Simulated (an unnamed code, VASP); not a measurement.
# Cross-check of VN (Uakitite) between VASP and the unnamed code

Aim: how closely do two programs agree when they are given the same cell, functional and k mesh? The cell comes out of the VASP series on this material, whose earlier steps may have relaxed, scaled or displaced it; both programs get it as it stands.

Main program and level: unnamed code; plane waves, with VASP 6.6.1 beside it; relaxation of cell and atoms at PBE with D3(BJ), DFT+U.

## 1. The starting structure

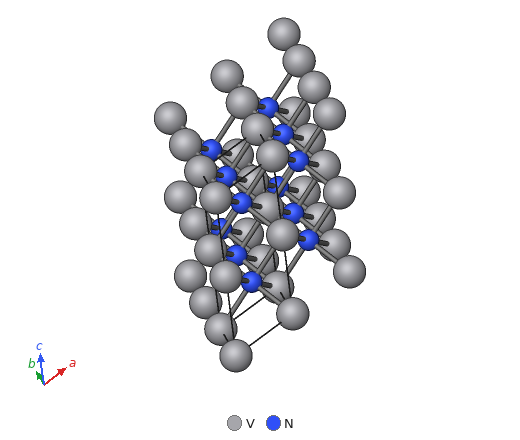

The cell as given, slightly off an axis (vanadium grey, nitrogen blue). 2×3×1 cells are drawn. Bonds to atoms that aren't drawn are left out. Some periodic images of atoms are drawn too.

## 2. The unnamed code: relaxation of cell and atoms, PBE with D3(BJ), DFT+U

The unnamed code runs on its default PAW (the set named soft_2) files.

The relaxed volume is the usual yardstick between codes: its relative difference is about their pressure difference at one cell divided by the bulk modulus.

Contents of input.yaml:

```yaml
crystal:
  lattice:
    - [0.0, 2.1353229044, 2.1353229044]
    - [2.1353229044, 0.0, 2.1353229044]
    - [4.2404973432, 4.2404973432, 0.0301484657]
  atoms:
    - { symbol: V, position: [0.0, 0.0, 0.0], spin: 1.76 }
    - { symbol: V, position: [0.0, 0.0, 0.5], spin: -1.76 }
    - { symbol: "N", position: [0.5, 0.5, 0.25] }
    - { symbol: "N", position: [0.5, 0.5, 0.75] }
hamiltonian:
  xc: pbe
  pseudopotentials: { kind: paw }
  dispersion: d3bj
  hubbard: { sites: [{ species: V, l: d, u_eff: 4.0 }] }
magnetization:
  spin_polarized: true
kpoints:
  mp_grid: { grid: [9, 9, 9] }
scf:
  occupations: { method: gaussian, width: 0.05 }
relax:
  f_tol: 0.01
  max_steps: 60
  cell: { stress_tol: 0.05 }
output:
  forces: true
  stress: true
```

Run with:

```sh
dft run input.yaml --threads 4 --pin off --max-ram 9216MiB --backend cpu --events-out ev --progress --plain --runs-dir out
```

Numbers of over 12 decimals in the logs are rounded to 6 here.

The log of the run:

```text
V: projections on atomic orbitals take those of the free atom [Ne] 3s2 3p6 3d3 4s2, of charge +0.00 (hamiltonian.pseudopotentials.projection_atoms); the dataset's partial waves leave at most 5.8e-7 of an orbital's norm unspanned inside its sphere
N: projections on atomic orbitals take those of the free atom [He] 2s2 2p3, of charge +0.00 (hamiltonian.pseudopotentials.projection_atoms); the dataset's partial waves leave at most 9.3e-9 of an orbital's norm unspanned inside its sphere
Engine: dft, aarch64-unknown-linux-gnu
Pseudopotentials: kind: paw
Pseudopotential: V, paw, valence charge 13, recommended cutoff 420 eV (normal), V.paw
Pseudopotential: N, paw, valence charge 5, recommended cutoff 420 eV (normal), N.paw
Functional definition: PBE
  parameter kappa = 0.804
  parameter beta = 0.066725
  exchange = pbe_x(kappa = kappa, mu = beta*pi^2/3)
  correlation = pbe_c(beta = beta)
Crystal: 4 atoms, lattice volume = 38.533 Å³
Basis set: ecut = 420 eV, 719 PW (Γ), exchange–correlation on 48×48×90 points (8 copies of the dense FFT grid, shifted against one another)
Bands: 24, of which v1, the nominal top of the filled ones, is band 18 counted from 1 (17 counted from 0)
Symmetry: 12 space group operations
Space group: R-3m (ITA 166), of the structure as read, at distance tolerance 3.4e-5 Å
Magnetic group: BNS 166.102 (UNI 1332), of the structure as read, at distance tolerance 3.4e-5 Å
k-points: 85 of 729
Non-local potential: V, projectors of the file, l = 0: 3, l = 1: 2, l = 2: 3, l = 3: 1
Non-local potential: N, projectors of the file, l = 0: 2, l = 1: 2, l = 2: 1
PAW form: soft (Blöchl's): semilocal exchange-correlation on the pseudo side does not see the compensation charge
PAW one-centre angular grid: V, 590 points (default); XC on 64 Gauss nodes
PAW one-centre angular grid: N, 110 points (default); XC on 64 Gauss nodes
Initial density: superposition of atomic densities (chi_scale 0.1, normalization cell, long waves kept (reshape's long-wave potential 0.00 eV rms))
Starting moments: Σ|m| = 3.52 μB on 2 of 4 sites
Starting magnetic order: antiferromagnet; a translation exchanges its spin sublattices: spin-degenerate at every k-point
Initial wavefunctions: pseudopotential atomic-orbital guess
Functional: x = pbe(κ = 0.804, μ = 0.219515), c = pbe(β = 0.066725)
the translation (0, 0, 0.5) carries every atom to within crystal.symmetry.tolerance of an atom of its element with the starting moment reversed, but both spin channels are solved: the dense FFT box has an odd point count along it
SCF iter   1: F=—  HF=-6590.071139 eV  |F-HF|=—  |Δ(HF+E_count)|=         —  Δρ=4.45e-2 (↑4.45e-2 ↓4.45e-2)  dr2=2.73e0  dr2_m=1.48e-1  M=0.000 μB ∫|m|=3.755 μB  β_m=1.00  ethr=3.10e-3  ⟨swp⟩=3.6  Hψ=14484  notcnv=0
preconditioner: auto → Kerker (q_TF=auto, 2.698 Å⁻¹)  [metal: Δε(μ)=0.009 eV  Ē_g=8.594 eV  σ=0.050 eV  W_gap=0.11  n_scr=16 (ndim 8)  ℏωp=26.8 eV  f_vac=0.000  D(μ)=3.32/eV (n_scr^D=36)]
spin=Collinear: Kerker preconditioning applied to the charge; magnetization (m = ρ↑ − ρ↓) channel mixes plain (no charge-response kernel on spin).
SCF iter   2: F=—  HF=-6590.216479 eV  |F-HF|=—  |Δ(HF+E_count)|=   1.45e-1  Δρ=2.20e-2 (↑2.20e-2 ↓2.20e-2)  dr2=4.35e-1  dr2_m=3.78e-2  M=-0.000 μB ∫|m|=4.022 μB  β_m=1.00  ethr=3.10e-3  ⟨swp⟩=2.8  Hψ=7718  notcnv=0  defer=212
SCF iter   3: F=—  HF=-6590.504510 eV  |F-HF|=—  |Δ(HF+E_count)|=   2.88e-1  Δρ=1.70e-2 (↑1.70e-2 ↓1.70e-2)  dr2=1.44e-1  dr2_m=2.06e-2  M=0.000 μB ∫|m|=4.173 μB  β_m=1.00  ethr=1.21e-3  ⟨swp⟩=2.0  Hψ=5996  notcnv=0  defer=218
SCF iter   4: F=—  HF=-6590.774612 eV  |F-HF|=—  |Δ(HF+E_count)|=   2.70e-1  Δρ=1.29e-2 (↑1.29e-2 ↓1.26e-2)  dr2=2.06e-1  dr2_m=5.91e-3  M=-0.005 μB ∫|m|=4.117 μB  β_m=0.30  ethr=4.00e-4  ⟨swp⟩=2.8  Hψ=8209  notcnv=0  defer=224
SCF iter   5: F=—  HF=-6590.911327 eV  |F-HF|=—  |Δ(HF+E_count)|=   1.37e-1  Δρ=7.24e-3 (↑7.24e-3 ↓7.20e-3)  dr2=1.19e-2  dr2_m=1.07e-2  M=0.001 μB ∫|m|=4.202 μB  β_m=1.00  ethr=4.00e-4  ⟨swp⟩=2.3  Hψ=6331  notcnv=0  defer=224
SCF iter   6: F=—  HF=-6591.079850 eV  |F-HF|=—  |Δ(HF+E_count)|=   1.69e-1  Δρ=7.61e-3 (↑7.55e-3 ↓7.61e-3)  dr2=4.78e-2  dr2_m=6.34e-3  M=-0.001 μB ∫|m|=4.217 μB  β_m=1.00  ethr=3.32e-5  ⟨swp⟩=2.1  Hψ=9007  notcnv=0  defer=256
SCF iter   7: F=—  HF=-6591.228990 eV  |F-HF|=—  |Δ(HF+E_count)|=   1.49e-1  Δρ=7.58e-3 (↑7.58e-3 ↓7.58e-3)  dr2=1.98e-2  dr2_m=5.78e-3  M=0.000 μB ∫|m|=4.176 μB  β_m=0.30  ethr=3.32e-5  ⟨swp⟩=2.0  Hψ=7062  notcnv=0  defer=256
SCF iter   8: F=—  HF=-6591.369083 eV  |F-HF|=—  |Δ(HF+E_count)|=   1.40e-1  Δρ=8.58e-3 (↑8.58e-3 ↓8.57e-3)  dr2=2.37e-2  dr2_m=8.92e-3  M=0.000 μB ∫|m|=4.154 μB  β_m=0.30  ethr=3.32e-5  ⟨swp⟩=2.1  Hψ=5182  notcnv=0  defer=256
Mixer restart at iter 8: flushing history
spin-set hold released at iteration 8 (site moments contracting): the magnetisation degrees of freedom join the quasi-Newton model from the next iteration; the mixer history was flushed
SCF iter   9: F=—  HF=-6591.966984 eV  |F-HF|=—  |Δ(HF+E_count)|=         —  Δρ=1.28e-2 (↑1.28e-2 ↓1.27e-2)  dr2=4.42e-2  dr2_m=2.50e-2  M=0.000 μB ∫|m|=4.111 μB  β_m=1.00  ethr=3.32e-5  ⟨swp⟩=1.8  Hψ=5421  notcnv=0  defer=256
Mixer restart at iter 9: flushing history
[...]
SCF iter  13: F=—  HF=-6591.704702 eV  |F-HF|=—  |Δ(HF+E_count)|=   1.44e-3  Δρ=2.01e-4 (↑2.01e-4 ↓1.99e-4)  dr2=1.09e-5  dr2_m=6.30e-6  M=0.000 μB ∫|m|=3.982 μB  β_m=0.93  ethr=9.22e-7  ⟨swp⟩=2.0  Hψ=6545  notcnv=0  defer=253
SCF iter  14: F=—  HF=-6591.704753 eV  |F-HF|=—  |Δ(HF+E_count)|=   5.04e-5  Δρ=7.78e-5 (↑7.63e-5 ↓7.78e-5)  dr2=1.93e-6  dr2_m=1.10e-6  M=0.000 μB ∫|m|=3.979 μB  β_m=0.96  ethr=3.03e-8  ⟨swp⟩=2.0  Hψ=6997  notcnv=0  defer=253
SCF iter  15: F=—  HF=-6591.704757 eV  |F-HF|=—  |Δ(HF+E_count)|=   4.54e-6  Δρ=1.83e-5 (↑1.69e-5 ↓1.83e-5)  dr2=3.10e-7  dr2_m=2.47e-8  M=0.000 μB ∫|m|=3.979 μB  β_m=0.87  ethr=5.37e-9  ⟨swp⟩=2.0  Hψ=6720  notcnv=0  defer=253
iter 16 met the thresholds in force, and the SCF goes on: an eigenvalue changes by 0.66 meV, over its tolerance of 0.50 meV (output.eigenvalues, Limitations)
SCF iter  16: F=-6591.704757 eV  HF=-6591.704757 eV  |F-HF|=4.34e-9  |Δ(HF+E_count)|=   1.37e-8  Δρ=6.22e-6 (↑5.38e-6 ↓6.22e-6)  dr2=3.38e-8  dr2_m=2.47e-9  M=0.000 μB ∫|m|=3.979 μB  β_m=0.90  ethr=2.78e-10  ⟨swp⟩=2.7  Hψ=8131  notcnv=0
SCF iter  17: F=-6591.704757 eV  HF=-6591.704757 eV  |F-HF|=1.26e-9  |Δ(HF+E_count)|=   1.75e-8  Δρ=2.27e-6 (↑2.27e-6 ↓1.73e-6)  dr2=4.58e-9  dr2_m=3.27e-10  M=0.000 μB ∫|m|=3.979 μB  ethr=9.39e-11  ⟨swp⟩=1.0  Hψ=11044  notcnv=0
SCF 1 converged in 17 iterations: F = -6591.704757 eV  dr2 = 4.58e-9
Symmetry: 4 space group operations
k-points: 205 of 729
Initial density: read from a saved state, or passed on in memory by an earlier SCF of this step, an earlier step, the calling program or the single point that the run made first
Initial wavefunctions: those read from a saved state, or passed on in memory by an earlier step or the calling program
the translation (0, 0, 0.5) carries every atom to within crystal.symmetry.tolerance of an atom of its element with the starting moment reversed, but both spin channels are solved: the run starts from a saved state that isn't shown to keep it, or this solve from the single point that its walk made first
iter 1 solved again at ethr=1.27e-11 eV; its pass at ethr=2.78e-6 eV (dr2=4.58e-9 eV) is discarded
SCF iter   1: F=—  HF=-6591.704757 eV  |F-HF|=—  |Δ(HF+E_count)|=         —  Δρ=2.27e-6 (↑2.27e-6 ↓1.73e-6)  dr2=4.58e-9  dr2_m=3.27e-10  M=0.000 μB ∫|m|=3.979 μB  ethr=1.27e-11  ⟨swp⟩=1.0  Hψ=60209  notcnv=0
SCF iter   2: F=—  HF=-6591.704761 eV  |F-HF|=—  |Δ(HF+E_count)|=   3.15e-6  Δρ=9.61e-5 (↑8.05e-5 ↓9.61e-5)  dr2=2.20e-5  dr2_m=1.52e-7  M=0.000 μB ∫|m|=3.979 μB  ethr=2.78e-6  ⟨swp⟩=1.0  Hψ=43196  notcnv=0
SCF iter   3: F=—  HF=-6591.704757 eV  |F-HF|=—  |Δ(HF+E_count)|=   3.15e-6  Δρ=6.27e-6 (↑6.27e-6 ↓5.76e-6)  dr2=1.18e-7  dr2_m=1.75e-9  M=0.000 μB ∫|m|=3.979 μB  ethr=6.88e-8  ⟨swp⟩=1.0  Hψ=21320  notcnv=0
SCF iter   4: F=-6591.704757 eV  HF=-6591.704757 eV  |F-HF|=1.20e-10  |Δ(HF+E_count)|=   5.54e-9  Δρ=3.73e-7 (↑3.62e-7 ↓3.73e-7)  dr2=1.57e-10  dr2_m=5.78e-12  M=0.000 μB ∫|m|=3.979 μB  ethr=2.78e-10  ⟨swp⟩=1.0  Hψ=21320  notcnv=0
a single-point calculation of the run's input, under the relaxation's own `scf.mixing.negative_modes` where the relaxation goes by `scf.lower_state_search: light` itself or types `scf.max_iter`, was made at the relaxed geometry, from the atoms, in 21 SCF iterations in all. It converged +0.0 meV from the relaxation's final energy, with moments (1.55, -1.55, 0.00, 0.00 Bohr magnetons, atom by atom), which does not count as lower, and the relaxation's result stands. No further magnetic order was relaxed to its end, and one can end lower (see `relax.adjacent_minimum`).
SCF converged after 7 iterations
Magnetization: 0.0000 μB (18.0000 up, 18.0000 down)
Absolute magnetization: 3.9772 μB (∫|ρ↑−ρ↓|, with the PAW one-centre terms)
Spin contamination: 1.8960 ħ² per cell (⟨S²⟩ above its minimum at these occupations)
Per-site moments (μB) at R_I (Å): [(1.552254, 0.873464), (-1.552253, 0.873464), (-2.1330412650163607e-7, 0.873464), (-2.1330412656600327e-7, 0.873464)]
Free energy (F): -6591.704757 eV
Harris-Foulkes:  -6591.704757 eV  (|F-HF|=3.64e-12)
Internal energy: -6591.704757 eV  (E = F + TS)
E sigma→0 (E₀):  -6591.704757 eV
Fermi energy:    16.139984 eV
--- Per-component energies (eV) ---
  E_band       = -256.587441
  E_kinetic    = 934.050856
  E_local      = -2052.747371  (includes V_loc(G=0)·N_el)
  E_nonlocal   = 0.653996
  E_hartree    = 891.131861
  E_xc         = -381.771554
  E_vxc        = -484.418397  (∫ρ·V_xc dr)
  E_hubbard    = 5.111794  (on-site DFT+U / exact-exchange correction)
  E_vhub       = -3.691591  (the Hubbard potential's part of the band-sum identity)
  E_paw        = -2480.371054  (= ΣΔE_a)
  E_vpaw       = -432.699349  (= ΣTr[D̂ρ^β])
  E_aug_tail   = 0.000689  (compensation charges beyond the density's cutoff)
  E_ewald      = -3506.076496
  E_disp       = -1.687477  (pairwise vdW)
  E_smearing   = -0.000000  (= −TS)
  E_closure    = 0.000000  (closes the sum)
  Σ components = -6591.704757   (vs F -6591.704757, Δ=0.00e0)
--- Forces (eV/Å), atoms counted from 1 ---
  atom   1  V      0.00000000     0.00000000    -0.00000000
  atom   2  V     -0.00000000     0.00000000     0.00000000
  atom   3  N     -0.00001548    -0.00001548     0.00001548
  atom   4  N      0.00001548     0.00001548    -0.00001548
  max |Σ_I F_I| component: 3.39e-21 eV/Å
--- Stress (GPa, compression-positive) ---
       -0.001106       0.000998      -0.000998
        0.000998      -0.001106      -0.000998
       -0.000998      -0.000998      -0.001106
  P = ⅓ Tr σ = -0.0011 GPa (-0.011 kbar)
--- Relaxed structure (6 steps of the walk, 6 accepted, 2 SCFs on fresh bases) ---
  F+E_penalty+E_count = -6591.70475740 eV   max|allowed force component| = 1.548e-5 eV/Å   (the final SCF, on the basis selected at the relaxed cell)
  cell:  # Å, volume = 37.9753 Å³
    - [-1.2564603003861752e-11, 2.123630, 2.123630]
    - [2.123630, -1.2564603003861752e-11, 2.123630]
    - [4.222623, 4.222623, 0.024638]
  atoms:
    - { symbol: V, position: [0, 0, 0] }
    - { symbol: V, position: [7.892991815694472e-17, 7.892991815694472e-17, 0.500000] }
    - { symbol: N, position: [0.500000, 0.500000, 0.250000] }
    - { symbol: N, position: [0.500000, 0.500000, 0.750000] }
```

Wall time 43 s (4 threads of Arm Neoverse V2, shared host); peak memory 1.3 GiB; 2.8 min of CPU time.

[end of part 1 of 2]

[Lines on the potential files, build, host, timing and source positions are cut from VASP's logs without a mark.]

[Logs are printed without paths, hosts, clocks, repeated set-up lines and the standing remarks that a program may print on its own settings, such as how far it seeks lower states.]

[Hosts, paths, dates, database ids (printed as entryN), source tags and the programs' standing remarks are cut or masked in the printed files.]
